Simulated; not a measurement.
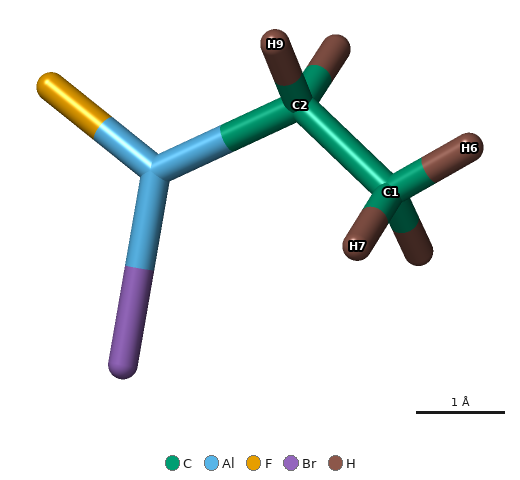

*The structure as given in the input (stick view, seen at a tilt; atoms are numbered from 1 in the order of the input). Sticks mark near contacts.*

Bond lengths as drawn: Al–Br 2.25 Å, Al–C 1.94 Å, Al–F 1.65 Å, C–C 1.53 Å and C–H 1.09 to 1.10 Å.

## Run report: C2H5AlBrF, molecular dynamics

C2H5AlBrF, SMILES C[CH2][Al]([F])[Br], computed with RKS revPBE-d3bj/def2-SVP.

The geometry comes from this level: PBE0-D4/def2-TZVP. Figures and captions count atoms from 1; the log counts them from 0 in places.

## Log
```
Functional definition: revPBE
  name "revPBE"
  cite "Zhang & Yang, Phys. Rev. Lett. 80, 890 (1998) doi:10.1103/PhysRevLett.80.890"
  cite "Perdew, Burke & Ernzerhof, Phys. Rev. Lett. 77, 3865 (1996) doi:10.1103/PhysRevLett.77.3865"
  parameter kappa = 1.245
  parameter beta = 0.06672455060314922
  exchange = pbe_x(kappa = kappa, mu = beta*pi^2/3)
  correlation = pbe_c(beta = beta)
1292 factors; their error is unknown
mean field evaluation 1: about -81485.0535 eV, gradient 7.0e1 eV
mean field evaluation 2: about -81456.5481 eV, gradient 1.3e2 eV
mean field evaluation 4: about -81496.2221 eV, gradient 1.1e1 eV
mean field evaluation 8: about -81496.4683 eV, gradient 1.6e-1 eV
mean field evaluation 16: about -81496.3675 eV, gradient 3.2e-4 eV
mean field -81496.36752662 eV, -2994.9362663815 hartree, gradient 4.8e-5 eV, S^2 0.000000; 0 other end points of the search recorded, 0 dependent functions left out
the calculation of the forces begins
reference -81496.36757606 eV, -2994.9362681984 hartree; 37, 37 occupied and 80, 80 virtual orbitals, 1292 factors
md step     0: t =     0.00 fs  T =   700.0 K  F+E_penalty+E_count = -81496.86944027 eV  E_kin = 0.723856 eV  conserved = -81496.14558427 eV  (29 SCF iters)
these checks for a lower state are left out or cut short: starts, cluster_reference, orbital_swaps, neighbouring_geometries, increment
1292 factors; their error is unknown
mean field -81496.35498627 eV, -2994.9358055321 hartree, gradient 1.3e-5 eV, S^2 0.000000; 0 other end points of the search recorded, 0 dependent functions left out
the calculation of the forces begins
reference -81496.35503577 eV, -2994.9358073510 hartree; 37, 37 occupied and 80, 80 virtual orbitals, 1292 factors
md step     1: t =     0.50 fs  T =   687.9 K  F+E_penalty+E_count = -81496.85657262 eV  E_kin = 0.711346 eV  conserved = -81496.14522633 eV  (31 SCF iters)
[... from here on the SCF iterations and repeated set-up lines of each step are left out, up to the last step ...]
md step     2: t =     1.00 fs  T =   653.1 K  F+E_penalty+E_count = -81496.81984084 eV  E_kin = 0.675345 eV  conserved = -81496.14449595 eV  (32 SCF iters)
md step     3: t =     1.50 fs  T =   605.5 K  F+E_penalty+E_count = -81496.76983139 eV  E_kin = 0.626112 eV  conserved = -81496.14371894 eV  (30 SCF iters)
md step     4: t =     2.00 fs  T =   556.1 K  F+E_penalty+E_count = -81496.71816309 eV  E_kin = 0.575005 eV  conserved = -81496.14315778 eV  (31 SCF iters)
md step     5: t =     2.50 fs  T =   513.0 K  F+E_penalty+E_count = -81496.67344510 eV  E_kin = 0.530530 eV  conserved = -81496.14291506 eV  (31 SCF iters)
md step     6: t =     3.00 fs  T =   480.3 K  F+E_penalty+E_count = -81496.63957890 eV  E_kin = 0.496647 eV  conserved = -81496.14293237 eV  (32 SCF iters)
md step     7: t =     3.50 fs  T =   457.8 K  F+E_penalty+E_count = -81496.61647042 eV  E_kin = 0.473396 eV  conserved = -81496.14307424 eV  (32 SCF iters)
md step     8: t =     4.00 fs  T =   443.6 K  F+E_penalty+E_count = -81496.60195386 eV  E_kin = 0.458721 eV  conserved = -81496.14323312 eV  (32 SCF iters)
md step     9: t =     4.50 fs  T =   435.2 K  F+E_penalty+E_count = -81496.59342304 eV  E_kin = 0.450045 eV  conserved = -81496.14337767 eV  (32 SCF iters)
md step    10: t =     5.00 fs  T =   430.2 K  F+E_penalty+E_count = -81496.58840078 eV  E_kin = 0.444864 eV  conserved = -81496.14353664 eV  (32 SCF iters)
md step    11: t =     5.50 fs  T =   426.0 K  F+E_penalty+E_count = -81496.58425192 eV  E_kin = 0.440509 eV  conserved = -81496.14374265 eV  (32 SCF iters)
md step    12: t =     6.00 fs  T =   419.6 K  F+E_penalty+E_count = -81496.57783334 eV  E_kin = 0.433856 eV  conserved = -81496.14397717 eV  (32 SCF iters)
md step    13: t =     6.50 fs  T =   407.8 K  F+E_penalty+E_count = -81496.56588737 eV  E_kin = 0.421745 eV  conserved = -81496.14414208 eV  (31 SCF iters)
md step    14: t =     7.00 fs  T =   389.2 K  F+E_penalty+E_count = -81496.54656134 eV  E_kin = 0.402477 eV  conserved = -81496.14408419 eV  (30 SCF iters)
md step    15: t =     7.50 fs  T =   365.5 K  F+E_penalty+E_count = -81496.52162090 eV  E_kin = 0.377929 eV  conserved = -81496.14369226 eV  (32 SCF iters)
md step    16: t =     8.00 fs  T =   343.1 K  F+E_penalty+E_count = -81496.49786915 eV  E_kin = 0.354831 eV  conserved = -81496.14303857 eV  (32 SCF iters)
md step    17: t =     8.50 fs  T =   332.0 K  F+E_penalty+E_count = -81496.48575287 eV  E_kin = 0.343308 eV  conserved = -81496.14244536 eV  (32 SCF iters)
md step    18: t =     9.00 fs  T =   340.5 K  F+E_penalty+E_count = -81496.49440301 eV  E_kin = 0.352076 eV  conserved = -81496.14232677 eV  (30 SCF iters)
md step    19: t =     9.50 fs  T =   370.1 K  F+E_penalty+E_count = -81496.52555602 eV  E_kin = 0.382695 eV  conserved = -81496.14286119 eV  (32 SCF iters)
md step    20: t =    10.00 fs  T =   413.2 K  F+E_penalty+E_count = -81496.57104615 eV  E_kin = 0.427244 eV  conserved = -81496.14380255 eV  (32 SCF iters)
md step    21: t =    10.50 fs  T =   456.3 K  F+E_penalty+E_count = -81496.61646232 eV  E_kin = 0.471808 eV  conserved = -81496.14465443 eV  (32 SCF iters)
md step    22: t =    11.00 fs  T =   486.9 K  F+E_penalty+E_count = -81496.64851753 eV  E_kin = 0.503498 eV  conserved = -81496.14501979 eV  (32 SCF iters)
md step    23: t =    11.50 fs  T =   499.2 K  F+E_penalty+E_count = -81496.66107859 eV  E_kin = 0.516263 eV  conserved = -81496.14481584 eV  (32 SCF iters)
md step    24: t =    12.00 fs  T =   495.5 K  F+E_penalty+E_count = -81496.65661955 eV  E_kin = 0.512373 eV  conserved = -81496.14424630 eV  (30 SCF iters)
md step    25: t =    12.50 fs  T =   483.2 K  F+E_penalty+E_count = -81496.64331808 eV  E_kin = 0.499680 eV  conserved = -81496.14363837 eV  (31 SCF iters)
md step    26: t =    13.00 fs  T =   470.9 K  F+E_penalty+E_count = -81496.63019253 eV  E_kin = 0.486937 eV  conserved = -81496.14325545 eV  (31 SCF iters)
md step    27: t =    13.50 fs  T =   464.1 K  F+E_penalty+E_count = -81496.62308917 eV  E_kin = 0.479909 eV  conserved = -81496.14318059 eV  (32 SCF iters)
md step    28: t =    14.00 fs  T =   464.2 K  F+E_penalty+E_count = -81496.62330254 eV  E_kin = 0.479981 eV  conserved = -81496.14332173 eV  (31 SCF iters)
md step    29: t =    14.50 fs  T =   469.3 K  F+E_penalty+E_count = -81496.62880421 eV  E_kin = 0.485286 eV  conserved = -81496.14351849 eV  (32 SCF iters)
these checks for a lower state are left out or cut short: starts, cluster_reference, orbital_swaps, neighbouring_geometries, increment
1292 factors; their error is unknown
mean field -81496.14948999 eV, -2994.9282536829 hartree, gradient 1.7e-5 eV, S^2 0.000000; 0 other end points of the search recorded, 0 dependent functions left out
the calculation of the forces begins
reference -81496.14953979 eV, -2994.9282555131 hartree; 37, 37 occupied and 80, 80 virtual orbitals, 1292 factors
1292 factors; their error is unknown
mean field evaluation 256: about -81495.9622 eV, gradient 1.2e1 eV
mean field -81496.14948999 eV, -2994.9282536829 hartree, gradient 2.1e-5 eV, S^2 0.000000; 1 other end points of the search recorded, 0 dependent functions left out
the calculation of the forces begins
reference -81496.14953979 eV, -2994.9282555131 hartree; 37, 37 occupied and 80, 80 virtual orbitals, 1292 factors
md step    30: t =    15.00 fs  T =   476.7 K  F+E_penalty+E_count = -81496.63656206 eV  E_kin = 0.492903 eV  conserved = -81496.14365941 eV  (30 SCF iters)
```

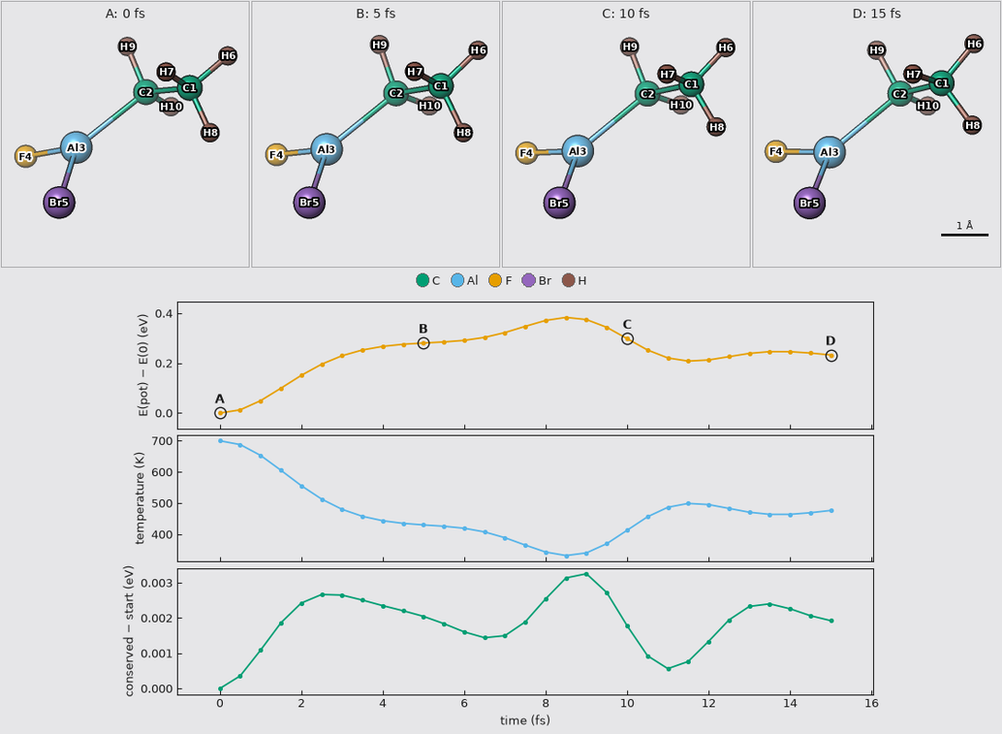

*Frames of the molecular dynamics (ball-and-stick, seen at an oblique angle) above the curves, on which the letters mark them.*

The trajectory kept here has 31 frames over 15 fs. The temperature starts at 700 K, ranges from 332 to 700 K and averages 433 K over the second half. The potential energy ends 0.233 eV above its first value. The conserved quantity stays within 0.0033 eV. After an unweighted best fit of the last frame on the first, the root-mean-square displacement is 0.16 Å.

```
Total energy: -81496.63661186 eV, -2994.9461550817 hartree
Atom 0 at    -0.373338     0.780202     1.064510 Å, force    -1.050946    -0.249909    -0.313613 eV/Å
Atom 1 at     0.744329     0.270559     0.067506 Å, force    -1.039636     0.188373    -0.224575 eV/Å
Atom 2 at     0.061931    -1.095268    -1.244293 Å, force     1.571061     1.193898     0.514510 eV/Å
Atom 3 at     1.110143    -1.385489    -2.522416 Å, force     0.090348    -0.226369    -0.250206 eV/Å
Atom 4 at    -1.943864    -1.957263    -1.328845 Å, force    -1.167887    -0.527353     0.019475 eV/Å
Atom 5 at    -0.032571     1.678789     1.632884 Å, force    -0.115807    -0.082347    -0.169435 eV/Å
Atom 6 at    -1.406233     1.055224     0.536318 Å, force     1.880765    -0.448248     0.795471 eV/Å
Atom 7 at    -0.636262    -0.006014     1.859789 Å, force     0.292334     0.630525    -0.882343 eV/Å
Atom 8 at     1.159806     1.086825    -0.593257 Å, force    -0.493338    -0.140361     0.212396 eV/Å
Atom 9 at     1.659182    -0.055827     0.591128 Å, force     0.033104    -0.338209     0.298319 eV/Å
Dipole moment:     0.005127     0.157766     0.337798 e Å
```

## Trajectory as extended XYZ (Å, eV, eV/Å), 10 of the 31 frames kept, from step=0 to step=30
```
10
Properties=species:S:1:pos:R:3:forces:R:3 step=0 time_fs=0.0 energy=-81496.86944 temperature=700.0
C    -0.3919    0.6697    1.0741    0.1490  -0.0456  -0.1426
C     0.6503    0.3057    0.0185   -0.2775  -0.1207   0.0095
Al    0.1003   -1.0050   -1.3007   -0.5013   0.2590   0.6079
F     1.1309   -1.4884   -2.4898    0.7688  -0.3508  -0.8750
Br   -1.9422   -1.9476   -1.3114   -0.3206  -0.1314   0.0191
H    -0.0057    1.4123    1.7776    0.1820   0.3889   0.3801
H    -1.2964    1.0847    0.6234   -0.4754   0.2166  -0.2174
H    -0.7013   -0.2022    1.6550   -0.1709  -0.4414   0.3098
H     0.9747    1.1972   -0.5326    0.1755   0.4315  -0.3011
H     1.5643   -0.0777    0.4888    0.4704  -0.2062   0.2099
10
Properties=species:S:1:pos:R:3:forces:R:3 step=3 time_fs=1.5 energy=-81496.76983 temperature=605.5
C    -0.3891    0.6854    1.0784   -1.4155  -0.5149  -0.9546
C     0.6700    0.2942    0.0142   -1.6604   0.6280   0.0603
Al    0.0976   -1.0173   -1.3002   -0.6177   0.5152   1.0196
F     1.1225   -1.4750   -2.4851    1.0504  -0.5033  -1.2479
Br   -1.9416   -1.9482   -1.3132   -0.3987  -0.1663   0.0223
H    -0.0136    1.4421    1.7641    0.2567   0.4895   0.4631
H    -1.3532    1.1065    0.5949    1.0741  -0.5152   0.5845
H    -0.6858   -0.2145    1.6763   -0.0326   0.3604  -0.1061
H     0.9637    1.2108   -0.5150    0.3129   0.2739  -0.3808
H     1.5357   -0.0534    0.5326    1.4307  -0.5673   0.5397
10
Properties=species:S:1:pos:R:3:forces:R:3 step=7 time_fs=3.5 energy=-81496.61647 temperature=457.8
C    -0.3891    0.7048    1.0815   -1.7422  -0.6742  -0.9351
C     0.6917    0.2807    0.0088   -1.5137   1.2290   0.7478
Al    0.0932   -1.0330   -1.2983   -0.6631   0.7884   1.4552
F     1.1134   -1.4581   -2.4812    1.3342  -0.6464  -1.6404
Br   -1.9409   -1.9491   -1.3156   -0.5131  -0.2172   0.0293
H    -0.0165    1.4963    1.7598    0.0574   0.0015   0.0434
H    -1.3922    1.1181    0.5768    1.7576  -0.7999   0.9327
H    -0.6662   -0.2172    1.7004    0.0311   0.9753  -0.3996
H     0.9594    1.2359   -0.5034    0.3490  -0.3238  -0.2175
H     1.5422   -0.0385    0.6066    0.9027  -0.3328  -0.0158
10
Properties=species:S:1:pos:R:3:forces:R:3 step=10 time_fs=5.0 energy=-81496.58840 temperature=430.2
C    -0.3928    0.7180    1.0819   -0.9309  -0.4545  -0.6003
C     0.7048    0.2730    0.0063   -0.7516   1.3490   1.6095
Al    0.0893   -1.0441   -1.2955   -0.5826   0.9404   1.6584
F     1.1082   -1.4462   -2.4804    1.4436  -0.6999  -1.8129
Br   -1.9406   -1.9499   -1.3174   -0.6099  -0.2597   0.0358
H    -0.0168    1.5381    1.7586   -0.1257  -0.4735  -0.3361
H    -1.3795    1.1075    0.5856    1.3549  -0.6111   0.6974
H    -0.6510   -0.1966    1.7094   -0.0358   0.8809  -0.2966
H     0.9649    1.2481   -0.5006    0.3431  -0.6906  -0.0989
H     1.5711   -0.0363    0.6629   -0.1052   0.0191  -0.8563
10
Properties=species:S:1:pos:R:3:forces:R:3 step=13 time_fs=6.5 energy=-81496.56589 temperature=407.8
C    -0.3979    0.7304    1.0813    0.7272  -0.3158  -0.2013
C     0.7165    0.2677    0.0066   -0.3734   1.2909   2.1824
Al    0.0849   -1.0544   -1.2914   -0.3935   1.0576   1.7458
F     1.1047   -1.4351   -2.4816    1.4465  -0.7054  -1.8576
Br   -1.9404   -1.9507   -1.3191   -0.7144  -0.3054   0.0414
H    -0.0195    1.5701    1.7506   -0.1946  -0.6984  -0.5078
H    -1.3389    1.0844    0.6086    0.0587  -0.0777  -0.0206
H    -0.6366   -0.1577    1.7124   -0.1657   0.3426   0.0738
H     0.9778    1.2458   -0.5002    0.3393  -0.7776  -0.0834
H     1.5984   -0.0341    0.7013   -0.7300   0.1892  -1.3727
10
Properties=species:S:1:pos:R:3:forces:R:3 step=17 time_fs=8.5 energy=-81496.48575 temperature=332.0
C    -0.4021    0.7459    1.0799    3.1934  -0.5187   0.1292
C     0.7308    0.2642    0.0131   -0.6956   0.9467   2.2437
Al    0.0786   -1.0668   -1.2837    0.0032   1.1734   1.6885
F     1.1026   -1.4216   -2.4865    1.2874  -0.6454  -1.7132
Br   -1.9405   -1.9519   -1.3214   -0.8565  -0.3694   0.0441
H    -0.0291    1.5907    1.7238   -0.0580  -0.4151  -0.3182
H    -1.2912    1.0540    0.6341   -2.1721   0.7511  -1.2506
H    -0.6234   -0.0976    1.7210   -0.3193  -0.5786   0.6815
H     1.0063    1.2182   -0.5030    0.3348  -0.4386  -0.2357
H     1.6110   -0.0253    0.7074   -0.7173   0.0946  -1.2692
10
Properties=species:S:1:pos:R:3:forces:R:3 step=20 time_fs=10.0 energy=-81496.57105 temperature=413.2
C    -0.3992    0.7565    1.0790    2.6906  -0.7321  -0.5008
C     0.7401    0.2637    0.0226   -1.5168   0.6796   1.6941
Al    0.0739   -1.0751   -1.2764    0.3711   1.2300   1.5284
F     1.1027   -1.4124   -2.4925    1.0674  -0.5625  -1.4708
Br   -1.9408   -1.9529   -1.3232   -0.9562  -0.4164   0.0411
H    -0.0380    1.5954    1.6954    0.1704   0.1777   0.0652
H    -1.3021    1.0472    0.6260   -1.7740   0.6033  -1.0894
H    -0.6211   -0.0643    1.7427   -0.2977  -0.7424   0.7220
H     1.0361    1.1857   -0.5107    0.2967  -0.0347  -0.4002
H     1.6029   -0.0163    0.6804   -0.0515  -0.2025  -0.5896
10
Properties=species:S:1:pos:R:3:forces:R:3 step=23 time_fs=11.5 energy=-81496.66108 temperature=499.2
C    -0.3916    0.7657    1.0772    0.6107  -1.0372  -1.2924
C     0.7467    0.2644    0.0352   -2.5420   0.6440   0.7224
Al    0.0694   -1.0823   -1.2678    0.7595   1.2555   1.2836
F     1.1041   -1.4038   -2.5002    0.7910  -0.4615  -1.1443
Br   -1.9414   -1.9541   -1.3249   -1.0428  -0.4592   0.0349
H    -0.0433    1.6038    1.6684    0.3369   0.7291   0.3920
H    -1.3487    1.0526    0.5958    0.0942   0.0185  -0.1398
H    -0.6249   -0.0459    1.7791   -0.1261  -0.2843   0.2304
H     1.0721    1.1523   -0.5268    0.1655   0.2038  -0.4489
H     1.5944   -0.0119    0.6412    0.9530  -0.6087   0.3621
10
Properties=species:S:1:pos:R:3:forces:R:3 step=27 time_fs=13.5 energy=-81496.62309 temperature=464.1
C    -0.3801    0.7751    1.0712   -1.0170  -0.9516  -1.0651
C     0.7483    0.2672    0.0537   -2.5184   0.6130  -0.1630
Al    0.0645   -1.0904   -1.2549    1.2514   1.2383   0.8612
F     1.1072   -1.3931   -2.5124    0.3868  -0.3219  -0.6384
Br   -1.9426   -1.9558   -1.3271   -1.1294  -0.5049   0.0255
H    -0.0398    1.6384    1.6446    0.1731   0.5707   0.2371
H    -1.4037    1.0595    0.5530    1.7064  -0.4231   0.6989
H    -0.6333   -0.0285    1.8325    0.1629   0.4516  -0.5927
H     1.1245    1.1136   -0.5622   -0.1907   0.0744  -0.1586
H     1.6154   -0.0267    0.6020    1.1747  -0.7466   0.7952
10
Properties=species:S:1:pos:R:3:forces:R:3 step=30 time_fs=15.0 energy=-81496.63656 temperature=476.7
C    -0.3733    0.7802    1.0645   -1.0509  -0.2499  -0.3136
C     0.7443    0.2706    0.0675   -1.0396   0.1884  -0.2246
Al    0.0619   -1.0953   -1.2443    1.5711   1.1939   0.5145
F     1.1101   -1.3855   -2.5224    0.0903  -0.2264  -0.2502
Br   -1.9439   -1.9573   -1.3288   -1.1679  -0.5274   0.0195
H    -0.0326    1.6788    1.6329   -0.1158  -0.0823  -0.1694
H    -1.4062    1.0552    0.5363    1.8808  -0.4482   0.7955
H    -0.6363   -0.0060    1.8598    0.2923   0.6305  -0.8823
H     1.1598    1.0868   -0.5933   -0.4933  -0.1404   0.2124
H     1.6592   -0.0558    0.5911    0.0331  -0.3382   0.2983
```

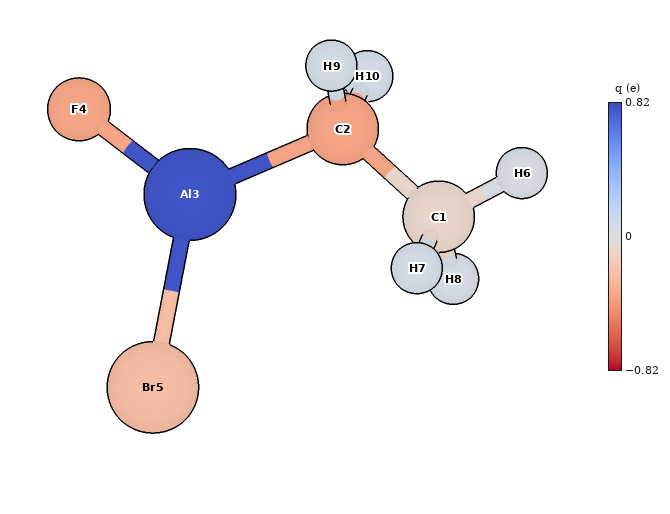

*Mulliken charges, as the colour of each atom (ball-and-stick view, seen at a tilt; atoms are numbered from 1 in the order of the input).*

By element: C −0.36 to −0.08, Al +0.78, F −0.35, Br −0.24 and H +0.03 to +0.06 e.

The run was set up as follows.

## Input
```yaml
crystal:
  periodic: [false, false, false]
  atoms:
    - {symbol: C, position_ang: [-0.391949, 0.669744, 1.074056]}
    - {symbol: C, position_ang: [0.650304, 0.305736, 0.018469]}
    - {symbol: Al, position_ang: [0.100344, -1.005041, -1.300674]}
    - {symbol: F, position_ang: [1.130855, -1.488372, -2.489779]}
    - {symbol: Br, position_ang: [-1.942201, -1.947604, -1.311446]}
    - {symbol: H, position_ang: [-0.005702, 1.412267, 1.777637]}
    - {symbol: H, position_ang: [-1.296433, 1.084721, 0.623437]}
    - {symbol: H, position_ang: [-0.701254, -0.202189, 1.654952]}
    - {symbol: H, position_ang: [0.974749, 1.197223, -0.532587]}
    - {symbol: H, position_ang: [1.564286, -0.077684, 0.488836]}
basis:
  gaussian: {orbitals: def2-SVP}
hamiltonian: {xc: {name: revPBE}, dispersion: d3bj}
md: {timestep: 0.5 fs, n_steps: 30, ensemble: nve, temperature: 700, initial_velocities: maxwell_boltzmann, seed: 73}
```

Command:
```bash
dft run in.yaml --threads 4 --pin off --events-out ev --progress --plain --max-ram 10444MiB
```

## Summary

| quantity | value |
| --- | --- |
| outcome | finished |
| mean temperature over the second half | 433 K |
| trajectory | 30 steps, 15 fs |
| ensemble | nve |
| temperature in the input | 700 K |
| time step | 0.5 fs |
| potential energy (last step) | −81496.6366 eV |
| mean-field energy (last step) | −81496.1495 eV |
| dispersion energy (last step) | −0.4871 eV |
| SCF solution under orbital rotations (last step) | stable |
| largest force (length of the vector) (last step) | 2.091 eV/Å |
| dipole moment (last step) | 1.79 D |
| hardware | 4 threads of Arm Neoverse V2, 23 GiB of memory available, shared host |
| wall time | 39 s (CPU time 2.4 min) |
| peak memory | 0.46 GiB |

## Remarks

So short a trajectory is not equilibrated.
